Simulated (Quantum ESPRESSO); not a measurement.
# Monolayer SrPb2N2: surface electronic structure, part 6 of 10

Wanted: the bands by layer, the work function or ionisation potential, and valence spectra of monolayer SrPb2N2.

Quantum ESPRESSO 7.5; DFT, PBEsol, plane waves, ultrasoft GBRV pseudopotentials, scalar-relativistic (the session's first sound run).

So far. Step 2 (The crystal that the slab is cut from): At this level the gap is 0.32 eV on the k-mesh of the self-consistent run, which can miss the band edges.

## Step 8: With spin–orbit coupling: self-consistent run

This step: DFT, PBEsol, plane waves, norm-conserving PseudoDojo pseudopotentials, with spin-orbit coupling (Quantum ESPRESSO 7.5).

Spin–orbit coupling splits and shifts levels of heavy atoms, so the bands are solved again with spinors.

File scf.in:

```
&control
  calculation = 'scf'
  prefix = 'pes'
  outdir = './tmp'
  pseudo_dir = './pp'
  tprnfor = .true.
/
&system
  ibrav = 0
  nat = 5
  ntyp = 3
  ecutwfc = 84.0
  ecutrho = 336.0
  occupations = 'smearing'
  nbnd = 64
  smearing = 'fd'
  degauss = 0.00147
  noncolin = .true.
  lspinorb = .true.
/
&electrons
  conv_thr = 3e-08
  mixing_beta = 0.3
  electron_maxstep = 120
  mixing_mode = 'local-TF'
/
ATOMIC_SPECIES
Pb 207.2000 Pb.upf
N 14.0070 N.upf
Sr 87.6200 Sr.upf
CELL_PARAMETERS angstrom
 3.504228780 0.000000000 0.000000000
 -1.752114390 3.034751150 0.000000000
 0.000000000 0.000000000 20.807360460
ATOMIC_POSITIONS crystal
Pb 0.333333330 0.666666670 0.638475230
N 0.666666670 0.333333330 0.577171420
Sr 0.000000000 0.000000000 0.500000000
N 0.333333330 0.666666670 0.422828580
Pb 0.666666670 0.333333330 0.361524770
K_POINTS automatic
12 12 1 0 0 0
```

Run with:

```
OMP_NUM_THREADS=1 mpirun -n 4 pw.x -nk 4 -in scf.in > scf.out
```

The program printed:

```text
[banner, memory and clock lines left out]
Program PWSCF v.7.5 starts

          URL

     Message from routine setup:
     using ibrav=0 with symmetry is DISCOURAGED, use correct ibrav instead

     G-vector sticks info

     bravais-lattice index     =            0
     lattice parameter (alat)  =       6.6220  a.u.
     unit-cell volume          =    1493.2383 (a.u.)^3
     number of atoms/cell      =            5
     number of atomic types    =            3
     number of electrons       =        48.00
     number of Kohn-Sham states=           64
     kinetic-energy cutoff     =      84.0000  Ry
     charge density cutoff     =     336.0000  Ry
     scf convergence threshold =      3.0E-08
     mixing beta               =       0.3000
     number of iterations used =            8  local-TF  mixing
     Exchange-correlation= PBESOL
                           (   1   4  10   8   0   0   0)
     Non magnetic calculation with spin-orbit

     celldm(1)=   6.622033  celldm(2)=   0.000000  celldm(3)=   0.000000
     celldm(4)=   0.000000  celldm(5)=   0.000000  celldm(6)=   0.000000

     crystal axes: (cart. coord. in units of alat)
               a(1) = (   1.000000   0.000000   0.000000 )
               a(2) = (  -0.500000   0.866025   0.000000 )
               a(3) = (   0.000000   0.000000   5.937786 )

     reciprocal axes: (cart. coord. in units 2 pi/alat)
               b(1) = (  1.000000  0.577350 -0.000000 )
               b(2) = (  0.000000  1.154701  0.000000 )
               b(3) = (  0.000000 -0.000000  0.168413 )

     PseudoPot. # 1 for Pb read from file:
     ./pp/Pb.upf
     Pseudo is Norm-conserving + core correction, Zval = 14.0
     Generated using ONCVPSP code by D. R. Hamann
     Using radial grid of 1760 points, 10 beta functions with:
                l(1) =   0
                l(2) =   0
                l(3) =   1
                l(4) =   1
                l(5) =   1
                l(6) =   1
                l(7) =   2
                l(8) =   2
                l(9) =   2
               l(10) =   2

     PseudoPot. # 2 for N  read from file:
     ./pp/N.upf
     Pseudo is Norm-conserving + core correction, Zval =  5.0
     Generated using ONCVPSP code by D. R. Hamann
     Using radial grid of 1070 points,  6 beta functions with:
                l(1) =   0
                l(2) =   0
                l(3) =   1
                l(4) =   1
                l(5) =   1
                l(6) =   1

     PseudoPot. # 3 for Sr read from file:
     ./pp/Sr.upf
     Pseudo is Norm-conserving + core correction, Zval = 10.0
     Generated using ONCVPSP code by D. R. Hamann
     Using radial grid of 1834 points, 10 beta functions with:
                l(1) =   0
                l(2) =   0
                l(3) =   1
                l(4) =   1
                l(5) =   1
                l(6) =   1
                l(7) =   2
                l(8) =   2
                l(9) =   2
               l(10) =   2

     atomic species   valence    mass     pseudopotential
     Pb               14.00   207.20000     Pb( 1.00)
     N                 5.00    14.00700     N ( 1.00)
     Sr               10.00    87.62000     Sr( 1.00)

     12 Sym. Ops., with inversion, found

   Cartesian axes

     site n.     atom                  positions (alat units)
         1        Pb     tau(   1) = (  -0.0000000   0.5773503   3.7911293  )
         2        N      tau(   2) = (   0.5000000   0.2886751   3.4271204  )
         3        Sr     tau(   3) = (   0.0000000   0.0000000   2.9688930  )
         4        N      tau(   4) = (  -0.0000000   0.5773503   2.5106656  )
         5        Pb     tau(   5) = (   0.5000000   0.2886751   2.1466567  )

     number of k points=    19  Fermi-Dirac smearing, width (Ry)=  0.0015
                       cart. coord. in units 2pi/alat
        k(    1) = (   0.0000000   0.0000000   0.0000000), wk =   0.0069444
        k(    2) = (   0.0000000   0.0962250   0.0000000), wk =   0.0416667
        k(    3) = (   0.0000000   0.1924501   0.0000000), wk =   0.0416667
        k(    4) = (   0.0000000   0.2886751   0.0000000), wk =   0.0416667
        k(    5) = (   0.0000000   0.3849002   0.0000000), wk =   0.0416667
        k(    6) = (   0.0000000   0.4811252   0.0000000), wk =   0.0416667
        k(    7) = (   0.0000000  -0.5773503   0.0000000), wk =   0.0208333
        k(    8) = (   0.0833333   0.1443376   0.0000000), wk =   0.0416667
        k(    9) = (   0.0833333   0.2405626   0.0000000), wk =   0.0833333
        k(   10) = (   0.0833333   0.3367877   0.0000000), wk =   0.0833333
        k(   11) = (   0.0833333   0.4330127   0.0000000), wk =   0.0833333
        k(   12) = (   0.0833333   0.5292377   0.0000000), wk =   0.0833333
        k(   13) = (   0.1666667   0.2886751   0.0000000), wk =   0.0416667
        k(   14) = (   0.1666667   0.3849002   0.0000000), wk =   0.0833333
        k(   15) = (   0.1666667   0.4811252   0.0000000), wk =   0.0833333
        k(   16) = (   0.1666667   0.5773503   0.0000000), wk =   0.0416667
        k(   17) = (   0.2500000   0.4330127   0.0000000), wk =   0.0416667
        k(   18) = (   0.2500000   0.5292377   0.0000000), wk =   0.0833333
        k(   19) = (   0.3333333   0.5773503   0.0000000), wk =   0.0138889

     Dense  grid:   155539 G-vectors     FFT dimensions: (  40,  40, 240)

     Initial potential from superposition of free atoms

     starting charge      47.9876, renormalised to      48.0000

     negative rho (up, down):  1.882E-05 0.000E+00
     Starting wfcs are   62 randomized atomic wfcs +    2 random wfcs

     per-process dynamical memory:   430.8 Mb

     Self-consistent Calculation

     iteration #  1     ecut=    84.00 Ry     beta= 0.30
     Davidson diagonalization with overlap
     ethr =  1.00E-02,  avg # of iterations =  6.2

     negative rho (up, down):  1.729E-08 0.000E+00

     total energy              =    -390.39884630 Ry
     estimated scf accuracy    <       2.72005596 Ry

     iteration #  2     ecut=    84.00 Ry     beta= 0.30
     Davidson diagonalization with overlap
     ethr =  5.67E-03,  avg # of iterations =  1.0

     total energy              =    -390.21231723 Ry
     estimated scf accuracy    <       1.16470604 Ry

     iteration #  3     ecut=    84.00 Ry     beta= 0.30
     Davidson diagonalization with overlap
     ethr =  2.43E-03,  avg # of iterations =  2.0

     total energy              =    -390.28269066 Ry
     estimated scf accuracy    <       0.23369782 Ry

     iteration #  4     ecut=    84.00 Ry     beta= 0.30
     Davidson diagonalization with overlap
[...]
ethr =  4.53E-05,  avg # of iterations =  5.5

     total energy              =    -390.28700592 Ry
     estimated scf accuracy    <       0.02613812 Ry

     iteration #  7     ecut=    84.00 Ry     beta= 0.30
     Davidson diagonalization with overlap
     ethr =  4.53E-05,  avg # of iterations =  3.4

     total energy              =    -390.28584880 Ry
     estimated scf accuracy    <       0.01101264 Ry

     iteration #  8     ecut=    84.00 Ry     beta= 0.30
     Davidson diagonalization with overlap
     ethr =  2.29E-05,  avg # of iterations =  7.5

     negative rho (up, down):  4.130E-03 0.000E+00

     total energy              =    -390.28428396 Ry
     estimated scf accuracy    <       0.00661419 Ry

     iteration #  9     ecut=    84.00 Ry     beta= 0.30
     Davidson diagonalization with overlap
     ethr =  1.38E-05,  avg # of iterations =  5.2

     negative rho (up, down):  5.480E-03 0.000E+00

     total energy              =    -390.28576629 Ry
     estimated scf accuracy    <       0.00275048 Ry

     iteration # 10     ecut=    84.00 Ry     beta= 0.30
     Davidson diagonalization with overlap
     ethr =  5.73E-06,  avg # of iterations =  4.4

     negative rho (up, down):  3.296E-03 0.000E+00

     total energy              =    -390.28543175 Ry
     estimated scf accuracy    <       0.00397030 Ry

     iteration # 11     ecut=    84.00 Ry     beta= 0.30
     Davidson diagonalization with overlap
     ethr =  5.73E-06,  avg # of iterations =  4.1

     negative rho (up, down):  1.290E-03 0.000E+00

     total energy              =    -390.28573274 Ry
     estimated scf accuracy    <       0.00030033 Ry

     iteration # 12     ecut=    84.00 Ry     beta= 0.30
     Davidson diagonalization with overlap
     ethr =  6.26E-07,  avg # of iterations =  5.8

     negative rho (up, down):  1.692E-04 0.000E+00

     total energy              =    -390.28569827 Ry
     estimated scf accuracy    <       0.00029188 Ry

     iteration # 13     ecut=    84.00 Ry     beta= 0.30
     Davidson diagonalization with overlap
     ethr =  6.08E-07,  avg # of iterations =  7.0

     negative rho (up, down):  7.432E-07 0.000E+00

     total energy              =    -390.28571367 Ry
     estimated scf accuracy    <       0.00002477 Ry

     iteration # 14     ecut=    84.00 Ry     beta= 0.30
     Davidson diagonalization with overlap
     ethr =  5.16E-08,  avg # of iterations =  3.1

     negative rho (up, down):  5.075E-05 0.000E+00

     total energy              =    -390.28572192 Ry
     estimated scf accuracy    <       0.00000261 Ry

     iteration # 15     ecut=    84.00 Ry     beta= 0.30
     Davidson diagonalization with overlap
     ethr =  5.44E-09,  avg # of iterations =  4.5

     negative rho (up, down):  4.863E-05 0.000E+00

     total energy              =    -390.28572263 Ry
     estimated scf accuracy    <       0.00000030 Ry

     iteration # 16     ecut=    84.00 Ry     beta= 0.30
     Davidson diagonalization with overlap
     ethr =  6.34E-10,  avg # of iterations =  4.2

     negative rho (up, down):  5.521E-06 0.000E+00

     total energy              =    -390.28572264 Ry
     estimated scf accuracy    <       0.00000010 Ry

     iteration # 17     ecut=    84.00 Ry     beta= 0.30
     Davidson diagonalization with overlap
     ethr =  2.12E-10,  avg # of iterations =  4.0

     End of self-consistent calculation

          k = 0.0000 0.0000 0.0000 ( 19459 PWs)   bands (ev):

   -31.3462 -31.3462 -15.3821 -15.3821 -15.3814 -15.3814 -15.3111 -15.3111
   -15.3089 -15.3089 -14.6068 -14.6068 -13.3144 -13.3144 -12.8873 -12.8873
   -12.8769 -12.8769 -12.8268 -12.8268 -12.8119 -12.8119 -12.7335 -12.7335
   -12.7042 -12.7042 -12.6130 -12.6130 -11.9646 -11.9646 -10.7299 -10.7299
    -5.2215  -5.2215  -4.9531  -4.9531   0.3525   0.3525   0.7867   0.7867
     0.8419   0.8419   1.2971   1.2971   1.4377   1.4377   1.7346   1.7346
     3.3108   3.3108   3.9382   3.9382   6.2193   6.2193   6.5669   6.5669
     6.6251   6.6251   7.4310   7.4311   7.8120   7.8120   7.8276   7.8276

          k = 0.0000 0.0962 0.0000 ( 19461 PWs)   bands (ev):

   -31.3372 -31.3372 -15.3824 -15.3824 -15.3817 -15.3817 -15.3180 -15.3180
   -15.3058 -15.3058 -14.5728 -14.5728 -13.3882 -13.3882 -12.9057 -12.9057
   -12.8811 -12.8811 -12.8288 -12.8288 -12.7958 -12.7958 -12.7506 -12.7506
   -12.7061 -12.7061 -12.6916 -12.6916 -11.7616 -11.7616 -10.6990 -10.6990
    -5.1589  -5.1589  -4.9550  -4.9550   0.3490   0.3490   0.5534   0.5534
     0.7812   0.7812   1.0689   1.0689   1.3101   1.3101   1.7587   1.7587
     3.7419   3.7419   4.0544   4.0544   6.3228   6.3228   6.6101   6.6102
     6.6835   6.6835   7.3803   7.3807   7.6775   7.6776   7.9192   7.9201

          k = 0.0000 0.1925 0.0000 ( 19455 PWs)   bands (ev):

[...]
k = 0.0000 0.2887 0.0000 ( 19405 PWs)   bands (ev):

[...]
k = 0.0000 0.3849 0.0000 ( 19407 PWs)   bands (ev):

[...]
k = 0.0000 0.4811 0.0000 ( 19412 PWs)   bands (ev):

[...]
k = 0.0000-0.5774 0.0000 ( 19450 PWs)   bands (ev):

[...]
k = 0.0833 0.1443 0.0000 ( 19423 PWs)   bands (ev):

[...]
k = 0.0833 0.2406 0.0000 ( 19413 PWs)   bands (ev):

[...]
k = 0.0833 0.3368 0.0000 ( 19426 PWs)   bands (ev):

[...]
k = 0.0833 0.4330 0.0000 ( 19399 PWs)   bands (ev):

[...]
k = 0.0833 0.5292 0.0000 ( 19420 PWs)   bands (ev):

[...]
k = 0.1667 0.2887 0.0000 ( 19445 PWs)   bands (ev):

[...]
k = 0.1667 0.3849 0.0000 ( 19436 PWs)   bands (ev):

[...]
k = 0.1667 0.4811 0.0000 ( 19397 PWs)   bands (ev):

[...]
k = 0.1667 0.5774 0.0000 ( 19362 PWs)   bands (ev):

[...]
k = 0.2500 0.4330 0.0000 ( 19400 PWs)   bands (ev):

[...]
k = 0.2500 0.5292 0.0000 ( 19376 PWs)   bands (ev):

[...]
k = 0.3333 0.5774 0.0000 ( 19410 PWs)   bands (ev):

   -31.1922 -31.1922 -15.4482 -15.4482 -15.3978 -15.3978 -15.3068 -15.3068
   -15.2979 -15.2979 -14.6015 -14.6015 -13.7744 -13.7744 -13.2852 -13.2852
   -13.0077 -13.0077 -12.9828 -12.9828 -12.7450 -12.7450 -12.7147 -12.7147
   -12.6798 -12.6798 -12.6646 -12.6646  -9.6204  -9.6204  -9.5740  -9.5740
    -5.0873  -5.0873  -5.0760  -5.0760  -1.7060  -1.7060  -0.8978  -0.8978
    -0.3963  -0.3963  -0.0936  -0.0936   1.0579   1.0579   1.0866   1.0866
     4.3146   4.3146   4.8851   4.8851   5.2136   5.2136   5.9109   5.9109
     7.1653   7.1653   7.2038   7.2038   8.1970   8.1970   8.2436   8.2437

     the Fermi energy is     2.4092 ev

!    total energy              =    -390.28572263 Ry
     estimated scf accuracy    <          7.4E-09 Ry
     smearing contrib. (-TS)   =      -0.00000000 Ry
     internal energy E=F+TS    =    -390.28572263 Ry

     The total energy is F=E-TS. E is the sum of the following terms:
     one-electron contribution =   -1898.10688357 Ry
     hartree contribution      =     967.03662486 Ry
     xc contribution           =    -107.59245823 Ry
     ewald contribution        =     648.37699431 Ry

     convergence has been achieved in  17 iterations

     Forces acting on atoms (cartesian axes, Ry/au):

     atom    1 type  1   force =     0.00000000    0.00000000    0.00855542
     atom    2 type  2   force =    -0.00000000   -0.00000000   -0.00561373
     atom    3 type  3   force =     0.00000000    0.00000000    0.00000000
     atom    4 type  2   force =    -0.00000000   -0.00000000    0.00561373
     atom    5 type  1   force =     0.00000000    0.00000000   -0.00855542

     Total force =     0.014471     Total SCF correction =     0.000441

     XML data file, charge density, pseudopotentials, collected wavefunctions

                                        0.00s GPU  (     531 calls)
```

Wall time 7.7 min (4 MPI ranks of Arm Neoverse V1, shared host); 31 min of CPU time.

Numbers from this step:

| Property | Result |
| --- | --- |
| free energy | -5310.1078 eV |
| Fermi energy | 2.409 eV |
| gap on the k-mesh | 1.552 eV |

## Step 9: With spin–orbit coupling: planar potential

pp.x writes the bare plus Hartree potential and average.x takes its planar mean, whose flat part in the vacuum is the vacuum level.

File pp.in:

```
&inputpp
  prefix = 'pes'
  outdir = './tmp'
  filplot = 'v.dat'
  plot_num = 11
/
```

File average.in:

```
1
v.dat
1.0
400
3
3.779
```

Run with:

```
OMP_NUM_THREADS=1 pp.x -in pp.in > pp.out
OMP_NUM_THREADS=1 average.x < average.in > average.out
```

The program printed:

```text
[banner, memory and clock lines left out]
Program POST-PROC v.7.5 starts

          URL

     ./tmp/pes.save/

     IMPORTANT: XC functional enforced from input :
     Exchange-correlation= PBESOL
                           (   1   4  10   8   0   0   0)
     Any further DFT definition will be discarded
     Please, verify this is what you really want

     G-vector sticks info

     Calling punch_plot, plot_num =  11
     Writing data to file  v.dat
     Message from routine chdens:
     namelist plot not found or invalid, exiting
```

It took 2 s on 1 MPI rank.

This step gave:

```
ionisation potential, upper face                                    : 4.879 eV
upper vacuum level less the lowest empty level (Kohn–Sham affinity) : 3.327 eV
ionisation potential, lower face                                    : 4.879 eV
```

From the valence-band maximum. Planar mean, electrostatic potential against z:

```csv
z (Å),"planar mean, electrostatic potential (eV)"
0,4.88
2,4.88
4,4.87
6,3.86
8,-7.96
10,-12.0
12,-4.60
14,-3.25
16,4.83
18,4.88
20,4.88
```

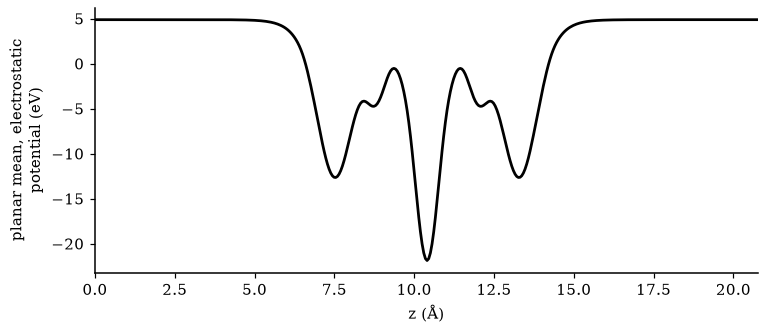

Planar mean, electrostatic potential, plotted against z.

(Continued in part 7 of 10.)

[Logs are printed without paths, hosts, clocks, repeated set-up lines and the standing remarks that a program may print on its own settings, such as how far it seeks lower states.]

[Hosts, paths, dates, database ids (printed as entryN), source tags and the programs' standing remarks are cut or masked in the printed files.]

[Maps of the electrostatic potential energy from the unnamed code leave out the sawtooth potential of an applied field or a dipole correction, so their vacuum need not be flat; work functions include it.]
